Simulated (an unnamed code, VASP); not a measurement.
**As: VASP beside the unnamed code**

Wanted: the spread between two codes on one cell, functional and k mesh. The cell is taken from a series of runs on this material, whose earlier steps may have relaxed or scaled it; both programs get it as it stands.

Method: plane waves, with VASP 6.6.1 beside it; zone-centre phonons at PBEsol, in the unnamed code.

## Step 1: The structure

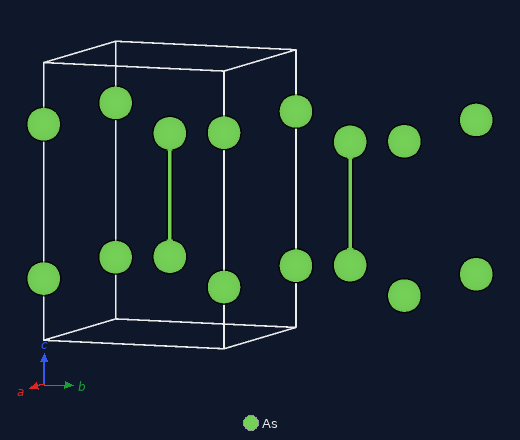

The cell as given, slightly off an axis (arsenic green). 1×2×1 cells are drawn. This picture shows the conventional cell, with its axes. Bonds to atoms that aren't drawn are left out. Some periodic images of atoms are drawn too.

Coordinates:

```xyz
2
Lattice="-1.9158 1.9158 2.7601 1.9158 -1.9158 2.7601 1.9158 1.9158 -2.7601" Properties=species:S:1:pos:R:3 pbc="T T T"
As    0.0000    0.0000    1.2263
As    0.0000    0.0000    4.2939
```

## Step 2: VASP: zone-centre phonons, PBEsol

Second derivatives magnify differences that forces hide, and they need a tight electronic threshold.

Lines of VASP's logs that name or quote its potential files are left out.

File INCAR:

```
SYSTEM = As
PREC = Accurate
ENCUT = 500
EDIFF = 1E-08
NELM = 120
ISMEAR = 1
SIGMA = 0.15
LREAL = .FALSE.
ALGO = Normal
GGA = PS
NBANDS = 11
LORBIT = 11
LWAVE = .FALSE.
LCHARG = .FALSE.
ISIF = 2
IBRION = 8
LASPH = .TRUE.
GGA_COMPAT = .FALSE.
KPAR = 2
```

File POSCAR:

```
As
1.0
   -1.9158464924      1.9158464924      2.7600669576
    1.9158464924     -1.9158464924      2.7600669576
    1.9158464924      1.9158464924     -2.7600669576
As
2
Direct
    0.2221452739      0.2221452739      0.0000000000
    0.7778547261      0.7778547261      0.0000000000
```

File KPOINTS:

```
Automatic mesh
0
Gamma
14 14 14
0 0 0
```

Potentials, in the order of the species: As (PBE family, release 64).

Run with:

```
$ mpirun -np 2 vasp_std
```

Numbers of over 12 decimals in the logs are rounded to 6 here.

Output:

```text
[banner, memory and clock lines left out]
running    2 mpi-ranks, on    1 nodes
 distrk:  each k-point on    1 cores,    2 groups
 distr:  one band on    1 cores,    1 groups

 POSCAR found type information on POSCAR As
 POSCAR found :  1 types and       2 ions
|                                                                             |
|               ----> ADVICE to this user running VASP <----                  |
|                                                                             |
|     You enforced a specific xc type in the INCAR file but a different       |
|     [... a line on the potential file left out ...]
|     I HOPE YOU KNOW WHAT YOU ARE DOING!                                     |
|                                                                             |

 LDA part: xc-table for (Slater+PW92), standard interpolation
 POSCAR, INCAR and KPOINTS ok, starting setup
 FFT: planning ... GRIDC
 FFT: planning ... GRID_SOFT
 FFT: planning ... GRID
 WAVECAR not read
 entering main loop
       N       E                     dE             d eps       ncg     rms          rms(c)
DAV:   1     0.217734543504E+02    0.21773E+02   -0.40314E+03  5368   0.733E+02
DAV:   2    -0.892777171662E+01   -0.30701E+02   -0.29392E+02  7577   0.105E+02
DAV:   3    -0.101636481770E+02   -0.12359E+01   -0.12261E+01  6552   0.216E+01
DAV:   4    -0.101697578148E+02   -0.61096E-02   -0.61058E-02  6142   0.166E+00
DAV:   5    -0.101697709901E+02   -0.13175E-04   -0.13175E-04  6343   0.838E-02    0.325E+00
DAV:   6    -0.101583675990E+02    0.11403E-01   -0.19930E-03  6028   0.308E-01    0.193E+00
DAV:   7    -0.101515345537E+02    0.68330E-02   -0.52298E-03  5953   0.494E-01    0.712E-02
DAV:   8    -0.101515833088E+02   -0.48755E-04   -0.79784E-05  6135   0.629E-02    0.109E-02
DAV:   9    -0.101515867503E+02   -0.34416E-05   -0.31233E-06  6244   0.136E-02    0.281E-03
DAV:  10    -0.101515865957E+02    0.15465E-06   -0.56617E-07  6163   0.422E-03    0.131E-03
DAV:  11    -0.101515867307E+02   -0.13503E-06   -0.38619E-08  6082   0.125E-03    0.365E-04
DAV:  12    -0.101515867481E+02   -0.17456E-07   -0.73386E-09  4352   0.529E-04    0.541E-05
DAV:  13    -0.101515867467E+02    0.14246E-08   -0.49802E-10  3206   0.154E-04
   1 F= -.10151587E+02 E0= -.10151679E+02  d E =0.276102E-03
 Linear response reoptimize wavefunctions to high precision
DAV:   1    -0.101515867512E+02   -0.45148E-08   -0.56710E-11  3473   0.549E-05
DAV:   2    -0.101515867512E+02    0.19952E-10   -0.34163E-12  3095   0.130E-05
 Linear response DOF=           2
 Linear response progress:
  Degree of freedom:   1/  2
       N       E                     dE             d eps       ncg     rms          rms(c)
RMM:   1    -0.400566684262E-01   -0.40057E-01    0.45435E-02 38705   0.109E+00
RMM:   2    -0.402572835358E-01   -0.20062E-03   -0.13861E-03 25914   0.225E-01    0.839E-02
RMM:   3    -0.402055813505E-01    0.51702E-04   -0.20113E-05 27813   0.290E-02    0.485E-02
RMM:   4    -0.402845229445E-01   -0.78942E-04   -0.16386E-05 28025   0.277E-02    0.310E-03
RMM:   5    -0.403170942818E-01   -0.32571E-04   -0.14741E-07 28219   0.392E-03    0.755E-04
RMM:   6    -0.403172067381E-01   -0.11246E-06    0.83498E-08 28006   0.471E-04    0.357E-04
RMM:   7    -0.403160622806E-01    0.11445E-05   -0.46887E-09 28737   0.274E-04    0.256E-05
RMM:   8    -0.403161433868E-01   -0.81106E-07    0.22467E-09 29160   0.335E-05    0.845E-06
RMM:   9    -0.403160564423E-01    0.86945E-07    0.13629E-09 29551   0.167E-05    0.218E-06
RMM:  10    -0.403160713680E-01   -0.14926E-07    0.14554E-09 25211   0.810E-06    0.618E-07
RMM:  11    -0.403160705912E-01    0.77685E-09    0.59880E-09 19216   0.764E-06    0.535E-08
 first order change of Fermi-energy   0.43907E-05
 force on displaced ion       1 direction 1 :   1.330  -0.000   0.000
 Linear response progress:
  Degree of freedom:   2/  2
       N       E                     dE             d eps       ncg     rms          rms(c)
RMM:   1    -0.400238962531E-01   -0.40024E-01    0.47476E-02 12076   0.107E+00
RMM:   2    -0.397611815829E-01    0.26271E-03   -0.11595E-03  8415   0.203E-01    0.667E-02
RMM:   3    -0.397202098374E-01    0.40972E-04   -0.25003E-05  8941   0.290E-02    0.391E-02
RMM:   4    -0.397385370192E-01   -0.18327E-04   -0.21290E-05  8892   0.274E-02    0.497E-03
RMM:   5    -0.397449879152E-01   -0.64509E-05   -0.20143E-07  9235   0.310E-03    0.947E-04
RMM:   6    -0.397444389959E-01    0.54892E-06   -0.15889E-08  9230   0.631E-04    0.235E-04
RMM:   7    -0.397435919064E-01    0.84709E-06   -0.16943E-09  9400   0.149E-04    0.673E-05
RMM:   8    -0.397434774686E-01    0.11444E-06   -0.40695E-10  9476   0.382E-05    0.231E-05
RMM:   9    -0.397434913516E-01   -0.13883E-07   -0.17689E-09  9527   0.209E-05    0.221E-06
RMM:  10    -0.397434854049E-01    0.59467E-08    0.17698E-10  8464   0.760E-06    0.833E-07
 first order change of Fermi-energy  -0.60654E+00
 force on displaced ion       1 direction 3 :   0.000   0.000  -6.835
 Linear response finished
```

From OUTCAR (step 2):

```text
ion  position               nearest neighbor table
   1  0.222  0.222  0.000-   2 2.45   2 2.73   2 2.73   2 2.73   2 2.73
   2  0.778  0.778  0.000-   1 2.45   1 2.73   1 2.73   1 2.73   1 2.73

  LATTYP: Found a body centered tetragonal cell.
 ALAT       =     3.8316929848
 C/A-ratio  =     1.4406514136

 Subroutine GETGRP returns: Found 16 space group operations
 (whereof 16 operations were pure point group operations)

The static configuration has the point symmetry D_4h.

 Found    244 irreducible k-points:

   k-points           NKPTS =    244   k-points in BZ     NKDIM =    244   number of bands    NBANDS=     11

   dimension x,y,z NGX =    28 NGY =   28 NGZ =   28
   dimension x,y,z NGXF=    56 NGYF=   56 NGZF=   56

   ENCUT  =  500.0 eV  36.75 Ry    6.06 a.u.   7.05  7.05  7.05*2*pi/ulx,y,z

   NELECT =      10.0000    total number of electrons

 k-points in reciprocal lattice and weights: Automatic mesh
   0.00000000  0.00000000  0.00000000       0.000
   0.07142857 -0.00000000  0.00000000       0.003
   0.14285714 -0.00000000  0.00000000       0.003
   0.21428571 -0.00000000  0.00000000       0.003
   0.28571429 -0.00000000  0.00000000       0.003
   0.35714286 -0.00000000  0.00000000       0.003
   0.42857143 -0.00000000  0.00000000       0.003
   0.50000000 -0.00000000  0.00000000       0.001
   0.07142857  0.07142857  0.00000000       0.003
[...]
-0.42857143 -0.42857143  0.42857143       0.001
   0.50000000  0.50000000  0.50000000       0.000

 average (electrostatic) potential at core
       1 -49.2401       2 -49.2401

  Total        0.0730590      0.0730590      0.1285837      0.0000000     -0.0000000      0.0000000
  in kB        2.8885722      2.8885722      5.0838837      0.0000000     -0.0000000      0.0000000
  external PRESSURE =       3.6203427 kB  Pullay stress =       0.0000000 kB

  energy-cutoff  :      500.00
  volume of cell :       40.52
      direct lattice vectors                 reciprocal lattice vectors
    -1.915846492  1.915846492  2.760066958     0.000000000  0.260981244  0.181155025
     1.915846492 -1.915846492  2.760066958     0.260981244  0.000000000  0.181155025
     1.915846492  1.915846492 -2.760066958     0.260981244  0.260981244  0.000000000

 POSITION                                       TOTAL-FORCE (eV/Angst)
 -----------------------------------------------------------------------------------
      0.00000      0.00000      1.22627        -0.000000     -0.000000      0.046050
      0.00000      0.00000      4.29386         0.000000      0.000000     -0.046050
 -----------------------------------------------------------------------------------
    total drift:                                0.000000     -0.000000      0.000000

 Eigenvectors and eigenvalues of the dynamical matrix
 ----------------------------------------------------

   1 f  =    6.677561 THz    41.956355 2PiTHz  222.739467 cm-1    27.616162 meV
             X         Y         Z           dx          dy          dz
      0.000000  0.000000  1.226272     0.000000   -0.000000    0.707107
      0.000000  0.000000  4.293862     0.000000    0.000000   -0.707107

   2 f  =    0.000000 THz     0.000000 2PiTHz    0.000001 cm-1     0.000000 meV
             X         Y         Z           dx          dy          dz
      0.000000  0.000000  1.226272    -0.066604    0.691546   -0.131638
      0.000000  0.000000  4.293862    -0.066604    0.691546   -0.131638

   3 f/i=    0.000000 THz     0.000000 2PiTHz    0.000001 cm-1     0.000000 meV
             X         Y         Z           dx          dy          dz
      0.000000  0.000000  1.226272     0.703551    0.060869   -0.036206
      0.000000  0.000000  4.293862     0.703551    0.060869   -0.036206

   4 f/i=    0.000000 THz     0.000000 2PiTHz    0.000002 cm-1     0.000000 meV
             X         Y         Z           dx          dy          dz
      0.000000  0.000000  1.226272    -0.024077   -0.134386   -0.693802
      0.000000  0.000000  4.293862    -0.024077   -0.134386   -0.693802

   5 f/i=    2.945465 THz    18.506905 2PiTHz   98.250153 cm-1    12.181461 meV
             X         Y         Z           dx          dy          dz
      0.000000  0.000000  1.226272    -0.500000   -0.500000    0.000000
      0.000000  0.000000  4.293862     0.500000    0.500000    0.000000

   6 f/i=    2.945465 THz    18.506905 2PiTHz   98.250153 cm-1    12.181461 meV
             X         Y         Z           dx          dy          dz
      0.000000  0.000000  1.226272     0.500000   -0.500000    0.000000
      0.000000  0.000000  4.293862    -0.500000    0.500000    0.000000

 ELASTIC MODULI CONTR FROM IONIC RELAXATION (kBar)
 Direction    XX          YY          ZZ          XY          YZ          ZX
 --------------------------------------------------------------------------------
 XX          -9.0122     -9.0122    -93.0347      0.0000      0.0000      0.0000
 YY          -9.0122     -9.0122    -93.0347      0.0000      0.0000      0.0000
 ZZ         -93.0347    -93.0347   -960.4168      0.0000      0.0000      0.0000
 XY           0.0000      0.0000      0.0000      0.0000      0.0000      0.0000
 YZ           0.0000      0.0000      0.0000      0.0000     -0.0000      0.0000
 ZX           0.0000      0.0000      0.0000      0.0000      0.0000      0.0000
 --------------------------------------------------------------------------------
```

## Step 3: unnamed code: zone-centre phonons, PBEsol

The unnamed code runs on its default PAW (the set named soft_2) files.

The same cell, functional, mesh and smearing now go to the unnamed code, which takes its cutoff from its data sets.

File input.yaml:

```yaml
crystal:
  lattice:
    - [-1.9158464924, 1.9158464924, 2.7600669576]
    - [1.9158464924, -1.9158464924, 2.7600669576]
    - [1.9158464924, 1.9158464924, -2.7600669576]
  atoms:
    - { symbol: As, position: [0.2221452739, 0.2221452739, 0.0] }
    - { symbol: As, position: [0.7778547261, 0.7778547261, 0.0] }
kpoints:
  mp_grid: { grid: [14, 14, 14] }
hamiltonian:
  xc: pbesol
scf:
  occupations: { method: methfessel_paxton, width: 0.15 }
output:
  eigenvalues: true
phonons:
  method: dfpt
```

Run with:

```
$ dft run input.yaml --threads 4 --pin off --max-ram 7168MiB --backend cpu --events-out ev --progress --plain --runs-dir out
```

Output:

```text
zone centre: on kpoints.mp_grid the ground state, and the responses unless they are solved on pairs of k-points, stand on 428 of the mesh's 2744 k-points, reduced under 4 symmetry operations, with k and −k counted as one. Each operation leaves every solved displacement unchanged or reverses it
Engine: dft, aarch64-unknown-linux-gnu
Pseudopotentials: kind: paw
Pseudopotential: As, paw, valence charge 15, recommended cutoff 420 eV (normal), As.paw
Functional definition: PBEsol
  exchange = pbesol_x
  correlation = pbesol_c
Crystal: 2 atoms, lattice volume = 40.523 Å³
Basis set: ecut = 420 eV, 789 PW (Γ), exchange–correlation on 54×54×54 points (8 copies of the dense FFT grid, shifted against one another)
Bands: 19, of which v1, the nominal top of the filled ones, is band 15 counted from 1 (14 counted from 0)
Symmetry: 16 space group operations
k-points: 428 of 2744 (irreducible under 4 space group operations, time reversal used)
Non-local potential: As, projectors of the file, l = 0: 2, l = 1: 2, l = 2: 3, l = 3: 1
PAW form: soft (Blöchl's): semilocal exchange-correlation on the pseudo side does not see the compensation charge
PAW frozen core: As, regenerated for the run's functional, and the local potential with it (the file was generated under x = pbe(κ = 0.804, μ = 0.219515), c = pbe(β = 0.066725))
PAW one-centre angular grid: As, 590 points (default); XC on 64 Gauss nodes
Initial density: superposition of atomic densities (neutral atoms: chi_scale 0, normalization atom), corrected by the library's trained network
Initial wavefunctions: pseudopotential atomic-orbital guess
Functional: x = pbesol(κ = 0.804, μ = 0.123457), c = pbesol(β = 0.046)
SCF iter   1: F=—  HF=-9625.978918 eV  |F-HF|=—  |Δ(HF+E_count)|=         —  Δρ=1.94e-3  dr2=8.97e-4  ethr=1.77e-3  ⟨swp⟩=5.1  Hψ=36169  notcnv=0
preconditioner: auto → Kerker (q_TF=auto, 2.595 Å⁻¹)  [metal: Δε(μ)=0.042 eV  Ē_g=10.365 eV  σ=0.150 eV  W_gap=0.23  n_scr=14 (ndim 8)  ℏωp=18.4 eV  f_vac=0.001  D(μ)=0.35/eV (n_scr^D=0)]
SCF iter   2: F=—  HF=-9625.978274 eV  |F-HF|=—  |Δ(HF+E_count)|=   6.44e-4  S|Δr|=    0.00e0  Δρ=1.17e-3  dr2=3.63e-4  ethr=2.99e-6  ⟨swp⟩=2.0  Hψ=16745  notcnv=0
SCF iter   3: F=—  HF=-9625.978330 eV  |F-HF|=—  |Δ(HF+E_count)|=   5.59e-5  S|Δr|=    0.00e0  Δρ=5.40e-4  dr2=9.90e-5  ethr=1.21e-6  ⟨swp⟩=1.0  Hψ=8132  notcnv=0
SCF iter   4: F=—  HF=-9625.978344 eV  |F-HF|=—  |Δ(HF+E_count)|=   1.39e-5  S|Δr|=    0.00e0  Δρ=9.18e-5  dr2=3.54e-6  ethr=3.30e-7  ⟨swp⟩=2.0  Hψ=8662  notcnv=0
SCF iter   5: F=—  HF=-9625.978345 eV  |F-HF|=—  |Δ(HF+E_count)|=   8.09e-7  S|Δr|=    0.00e0  Δρ=1.81e-5  dr2=1.06e-7  ethr=1.18e-8  ⟨swp⟩=2.0  Hψ=14561  notcnv=0
SCF iter   6: F=—  HF=-9625.978345 eV  |F-HF|=—  |Δ(HF+E_count)|=   1.15e-8  S|Δr|=    0.00e0  Δρ=5.92e-6  dr2=1.25e-8  ethr=3.54e-10  ⟨swp⟩=2.0  Hψ=14561  notcnv=0
SCF iter   7: F=—  HF=-9625.978345 eV  |F-HF|=—  |Δ(HF+E_count)|=   4.53e-9  S|Δr|=    0.00e0  Δρ=1.29e-6  dr2=6.52e-10  ethr=4.17e-11  ⟨swp⟩=2.0  Hψ=14561  notcnv=0
SCF iter   8: F=—  HF=-9625.978345 eV  |F-HF|=—  |Δ(HF+E_count)|=  3.51e-10  S|Δr|=    0.00e0  Δρ=2.40e-7  dr2=3.18e-11  ethr=2.17e-12  ⟨swp⟩=2.0  Hψ=10115  notcnv=0
SCF iter   9: F=-9625.978345 eV  HF=-9625.978345 eV  |F-HF|=0.00e0  |Δ(HF+E_count)|=    0.00e0  S|Δr|=    0.00e0  Δρ=6.55e-8  dr2=1.99e-12  ethr=1.00e-12  ⟨swp⟩=5.0  Hψ=33787  notcnv=0
SCF 1 converged in 9 iterations: F = -9625.978345 eV  dr2 = 1.99e-12
  greatest PAW one-centre occupation: 0.999 electrons in one spin orbital (limit 2), on the As atom at site 1 (counted from 0), in its partial waves of l = 2
DFPT response loops at Γ: preconditioner auto → Kerker (q_TF=auto, 2.595 Å⁻¹) (partly filled bands, converged f_vac=0.000); β = 1.00, the filter's whole step (`scf.mixing.beta` (0.50) is not read by the response loops under this deck's `scf.mixing.preconditioner`; to damp them name `kerker` or `kerker_dos`, under which they read `scf.mixing.beta`, and type it under 1.00, their step now; both keys bind the ground state too); Broyden in place of MSR1
SCF converged after 9 iterations
Stability not checked: this state was not tested for a lower state beside it, because cold or Methfessel-Paxton smearing, or corrected tetrahedra, fill the levels in a way that the test cannot read (fill_not_monotonic; see scf.lower_state_search)
Free energy (F): -9625.978345 eV
Harris-Foulkes:  -9625.978345 eV  (|F-HF|=0.00e0)
Internal energy: -9625.978622 eV  (E = F + TS)
E sigma→0 (E₀):  -9625.978414 eV
Entropy (-TS):   0.000277 eV (0.139 meV/atom)
Fermi energy:    11.301293 eV
Step filling:    the computed levels leave a gap of 0.0065 eV = 0.0 smearing widths at the electron count; against every level under it full and every level over it empty, smearing changes F+E_penalty+E_count by +0.053 meV and its σ→0 estimate by -0.016 meV
--- Per-component energies (eV) ---
  E_band       = -444.690218
  E_kinetic    = 205.578747
  E_local      = -3176.075341  (includes V_loc(G=0)·N_el)
  E_nonlocal   = -1336.712274
  E_hartree    = 1778.822395
  E_xc         = -157.768208
  E_vxc        = -158.912868  (∫ρ·V_xc dr)
  E_paw        = -3584.952099  (= ΣΔE_a)
  E_vpaw       = 463.786720  (= ΣTr[D̂ρ^β])
  E_aug_tail   = 0.000012  (compensation charges beyond the density's cutoff)
  E_ewald      = -3356.804711
  E_core_change = 1.932857  (= ΣΔE_core)
  E_smearing   = 0.000277  (= −TS)
  E_closure    = 0.000000  (closes the sum)
  Σ components = -9625.978345   (vs F -9625.978345, Δ=0.00e0)
--- Band table (eV; the first three rows and the last of 428) ---
  k-point 0: bands = [... 11 lower, 6.1555, 9.1139, 9.4775, 9.4775, 14.4295, 14.4295, 15.1756, 17.1075]
  k-point 1: bands = [... 11 lower, 5.7275, 8.9222, 9.2894, 10.1010, 13.7555, 14.3941, 15.2606, 17.4951]
  k-point 2: bands = [... 11 lower, 4.9183, 8.4389, 8.8277, 11.4901, 12.0470, 14.2472, 15.5107, 17.2516]
  k-point 427: bands = [... 11 lower, 1.6039, 5.3689, 7.0485, 7.0485, 13.7362, 17.5472, 17.5472, 19.7319]
--- Phonons (Γ-DFPT): 2 representative perturbations + reference, on 428 of 2744 k-points (Σ response iterations 6) ---
  k mesh reduced under 4 symmetry operations, with k and −k counted as one. Each operation leaves every solved displacement unchanged or reverses it
  ASR residual: 2.377e-5 → 0.000e0 eV/Å²; symmetrization residual: 1.533e-12 eV/Å²
  ASR residual per site (eV/Å²): 2.38e-5 2.38e-5
  Γ frequencies (cm⁻¹): -109.97 -109.97 0.00 0.00 0.00 218.72
  non-analytic LO–TO correction: not included (Born effective charges unavailable; polar crystals: no LO–TO splitting at Γ)
```

Elapsed: 27 s, on 4 threads of Arm Neoverse V1, shared host; peak memory 1.2 GiB.

## Step 4: Side by side

Known differences besides the PAW data sets themselves: the data sets hold 30 valence electrons in the unnamed code (default PAW (the set named soft_2) files) and 10 in VASP; the cutoff is 420 eV in the unnamed code and 500 eV in VASP; the unnamed code makes its cores anew for this functional, VASP keeps those of its PBE data sets. Total energies have different zeros and are not compared.

Compared:

| quantity | unnamed code | VASP | difference |
| --- | --- | --- | --- |
| mode 1 to 2 (cm⁻¹) | -110.0 | -98.3 | +11.93 % |
| mode 6 (cm⁻¹) | 218.7 | 222.7 | -1.80 % |

## Step 5: Summary of results

| Item | Value |
| --- | --- |
| difference in mode 1 to 2 (zone-centre phonons, PBEsol) | 12 % |

The difference in mode 1 to 2 is 12 % (zone-centre phonons, PBEsol), beyond the 3 % picked in this series as the mark of a large difference. No further run was made for the zone-centre phonons, PBEsol pair; the unlike valence counts (30 against 10 electrons) are a candidate cause, untested here. Differences of this kind measure data sets and numerical settings, not the functional's error against experiment.

[Lines on the potential files, build, host, timing and source positions are cut from VASP's logs without a mark.]

[Logs are printed without paths, hosts, clocks, repeated set-up lines and the standing remarks that a program may print on its own settings, such as how far it seeks lower states.]

[Hosts, paths, dates, database ids (printed as entryN), source tags and the programs' standing remarks are cut or masked in the printed files.]
